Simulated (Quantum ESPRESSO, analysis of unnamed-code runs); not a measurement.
# Vibrations at H_i in MgO (Fm-3m) from displaced atoms (Quantum ESPRESSO), part 2 of 2

Aim: the highest vibrational modes at H_i in MgO (Fm-3m), charge +1, from forces under small displacements. Model: a cell of 54 host atoms with 1 H put in.

Quantum ESPRESSO 7.5; Quantum ESPRESSO plane-wave DFT, PBEsol, GBRV 1.5 PBEsol potentials; relaxation and finite-displacement force constants of a defect supercell.

So far: The structure; Relaxation.

### 2. Relaxation (continued)

Level of this step: Quantum ESPRESSO plane-wave DFT, PBEsol, GBRV 1.5 PBEsol potentials; relaxation of all atoms of a defect supercell at fixed charge in a uniform background (Quantum ESPRESSO).

Step by step (22 of 45):

```
step  energy less that of the first step (eV)
   0                                   0.0000
   2                                  -1.1362
   4                                  -3.9857
   6                                  -4.2323
   8                                  -4.2569
  10                                  -4.2693
  13                                  -4.2964
  15                                  -4.3302
  17                                  -4.3971
  19                                  -4.5363
  21                                  -4.5162
  23                                  -4.6621
  25                                  -4.6937
  27                                  -4.6979
  29                                  -4.7010
  31                                  -4.7031
  34                                  -4.7085
  36                                  -4.7131
  38                                  -4.7179
  40                                  -4.7200
  42                                  -4.7207
  44                                  -4.7209
```

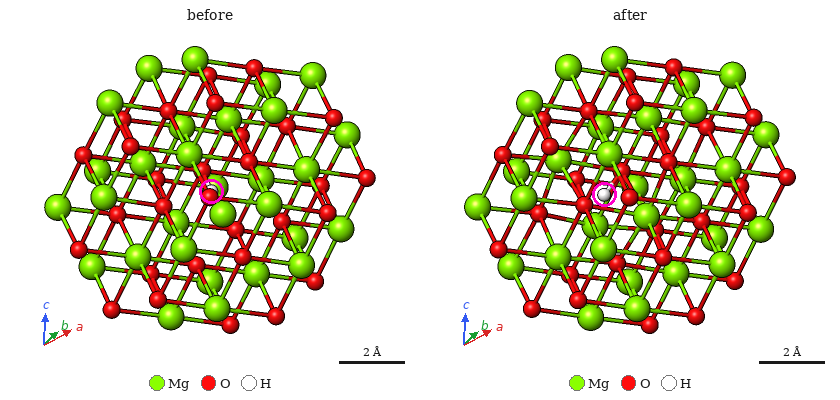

Before and after: the atoms that start within 5 Å of the centre. H55, which moves most, is ringed if it is among them.

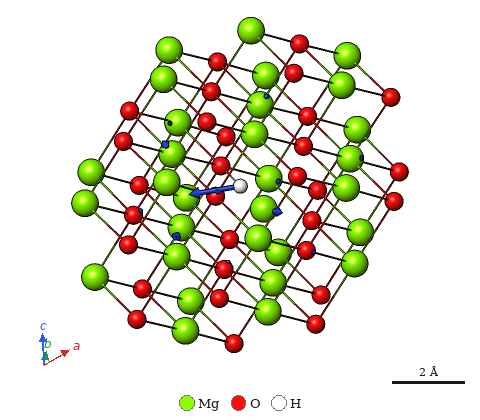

Displacements in the relaxation near the centre, exaggerated; the longest in the cell stands for 0.89 Å.

The atoms that moved most (Å):

```
atom      dx      dy      dz  length
 H55   0.386  -0.554  -0.572   0.885
Mg45  -0.189   0.089   0.046   0.214
Mg33   0.063  -0.168   0.091   0.201
Mg29   0.047   0.084  -0.163   0.189
Mg47  -0.022   0.088  -0.020   0.093
 O22   0.050   0.027   0.058   0.081
Mg51  -0.014   0.003   0.079   0.080
 O10   0.003   0.057   0.053   0.078
```

From the first step to the last the energy fell by 4.721 eV, and the largest move was 0.89 Å (H55).

### 3. Displaced atoms

Forces at +u and −u give one row of force constants by a central difference; the threshold is tighter, since small differences of forces are read.

5 atoms, the light atom and those nearest to it (O28, Mg29, Mg33, Mg45 and H55) are moved by ±0.015 Å along x, y and z, one at a time: 30 runs. The first:

File pw.in:

```
&CONTROL
  calculation = 'scf'
  prefix = 'pwscf'
  outdir = './tmp'
  pseudo_dir = './pseudo'
  tprnfor = .true.
  disk_io = 'low'
/
&SYSTEM
  ibrav = 0
  A = 8.9411112
  nat = 55
  ntyp = 3
  ecutwfc = 45
  ecutrho = 360
  nbnd = 224
  occupations = 'smearing'
  smearing = 'fd'
  degauss = 0.00073499
  tot_charge = 1
  nosym = .true.
/
&ELECTRONS
  conv_thr = 1d-09
  electron_maxstep = 100
  mixing_beta = 0.5
  startingpot = 'file'
  startingwfc = 'file'
/
ATOMIC_SPECIES
Mg    24.3050 mg_pbesol_v1.4.uspp.F.UPF
O     15.9990 o_pbesol_v1.2.uspp.F.UPF
H      1.0080 h_pbesol_v1.4.uspp.F.UPF
CELL_PARAMETERS alat
   0.0000000000    0.7071067810    0.7071067810
   0.7071067810    0.0000000000    0.7071067810
   0.7071067810    0.7071067810    0.0000000000
ATOMIC_POSITIONS alat
Mg    -0.0026243890   -0.0000221116   -0.0002243040
O      0.2342510993    0.2367702324    0.2365523401
[... 19 atom lines left out ...]
O      0.4750538777    0.7091472753    0.4775166186
[... 3 atom lines left out ...]
O      0.4750583319    0.4777312312    0.7090126849
[... 1 atom line left out ...]
O      0.7063056829    0.7070869142    0.7067534217
[... 16 atom lines left out ...]
Mg     0.4505115047    0.7144836726    0.7142926094
[... 5 atom lines left out ...]
Mg     0.7043766657    0.7069338516    0.9507104986
[... 3 atom lines left out ...]
H      0.6402641450    0.6426827339    0.6427387768
K_POINTS gamma
```

Run with:

```bash
$ OMP_NUM_THREADS=1 mpirun -n 4 pw.x -in pw.in > pw.out
```

The program printed:

```text
[shortened: banners, details of potentials and solvers, and blank lines are left out]
[banner, memory and clock lines left out]
     gamma-point specific algorithms are used
     one sub-group per band group will be used
     bravais-lattice index     =            0
     lattice parameter (alat)  =      16.8963  a.u.
     unit-cell volume          =    3410.7987 (a.u.)^3
     number of atoms/cell      =           55
     number of atomic types    =            3
     number of electrons       =       432.00
     number of Kohn-Sham states=          224
     kinetic-energy cutoff     =      45.0000  Ry
     charge density cutoff     =     360.0000  Ry
     scf convergence threshold =      1.0E-09
     mixing beta               =       0.5000
     number of iterations used =            8  plain     mixing
     Exchange-correlation= SLA  PW   PSX  PSC
                           (   1   4  10   8   0   0   0)
     crystal axes: (cart. coord. in units of alat)
[...]
Check: negative core charge=   -0.000002
     The initial density is read from file :
     ./tmp/pwscf.save/charge-density
     Self-consistent Calculation
     iteration #  1     ecut=    45.00 Ry     beta= 0.50
     total energy              =   -4256.91790259 Ry
     estimated scf accuracy    <       0.02507982 Ry
     iteration #  2     ecut=    45.00 Ry     beta= 0.50
[...]
total energy              =   -4256.92165546 Ry
     estimated scf accuracy    <          1.1E-09 Ry
     iteration #  9     ecut=    45.00 Ry     beta= 0.50
[...]
k = 0.0000 0.0000 0.0000 (  8631 PWs)   bands (ev):
   -64.4200 -64.4028 -64.4022 -64.3126 -64.3116 -64.2949 -64.1697 -64.1679
[...]
the Fermi energy is    10.4284 ev
!    total energy              =   -4256.92165546 Ry
     estimated scf accuracy    <          1.2E-10 Ry
[...]
convergence has been achieved in   9 iterations
     Forces acting on atoms (cartesian axes, Ry/au):
     atom    1 type  1   force =    -0.00010863    0.00010467    0.00006737
[...]
Total force =     0.021508     Total SCF correction =     0.000033
```

Force on H55 when it is itself moved (eV/Å):

```
move       Fx       Fy       Fz
  −x   0.2447   0.1791   0.1723
  +x  -0.2449  -0.1823  -0.1874
  −y   0.1736   0.2506   0.1720
  +y  -0.1877  -0.2399  -0.1871
  −z   0.1729   0.1781   0.2419
  +z  -0.1867  -0.1810  -0.2429
```

### 4. The modes

The force constants among the moved atoms are symmetrised, corrected on the diagonal by the sum over all atoms, weighted by the masses and diagonalised.

Frequencies (cm⁻¹): 288, 301, 302, 319, 319, 325, 365, 365, 374, 375, 379, 457, 1106, 1112, 3406.

The highest, neighbours within 1.3 cm⁻¹ together:

```
mode (cm⁻¹)  modes   mostly on  share
       3406      1         H55   0.94
       1112      1         H55   0.93
       1106      1         H55   0.93
        457      1  3 Mg atoms   0.99
        379      1  3 Mg atoms   0.95
        375      2  3 Mg atoms   0.68
        365      2  3 Mg atoms   0.76
        325      1  3 Mg atoms   1.00
```

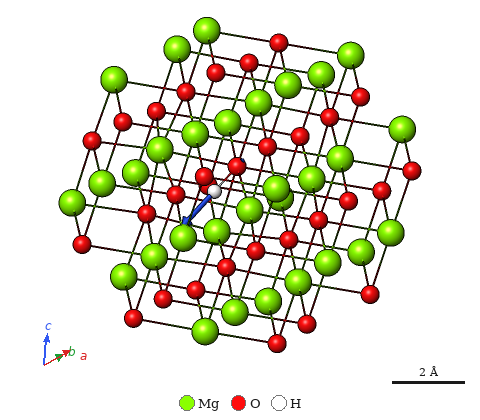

Displacements in the mode at 3406 cm⁻¹; arrows are exaggerated.

With one mass changed (modes that lie mostly on that atom and can be followed):

```
atom  new mass (u)  mode (cm⁻¹)  with the new mass (cm⁻¹)  old over new
 H55         2.014         3406                      2485         1.370
 H55         2.014         1112                       814         1.366
 H55         2.014         1106                       810         1.365
```

### 5. Results

| Item | Value |
| --- | --- |
| atoms displaced | 5 |
| highest modes | 3406, 1112, 1106, 457 cm⁻¹ |
| highest mode lies on | H55, share 0.94 |

What this shows: The highest mode lies at 3406 cm⁻¹, with a share of 0.94 on H55. In the relaxed cell the nearest neighbours of H55 are O28 at 1.00 Å, Mg33 at 1.92 Å and Mg29 at 1.92 Å. A mass of 2.01 u on H55 moves the 3406 cm⁻¹ mode to 2485 cm⁻¹, a ratio of 1.370 against 1.414 for the atom alone on a fixed wall. The host's spectrum isn't part of this session; modes inside it are discrete here only because the other atoms are held. Limits: harmonic modes at zero temperature, one cell at the zone centre, and PBEsol's own bond lengths, which move frequencies by a few per cent; hydrogen in a bridge or a short hydrogen bond is strongly anharmonic, and modes on the outer displaced atoms depend on the cut.

[Logs are printed without paths, hosts, clocks, repeated set-up lines and the standing remarks that a program may print on its own settings, such as how far it seeks lower states.]

[Hosts, paths, dates, database ids (printed as entryN), source tags and the programs' standing remarks are cut or masked in the printed files.]
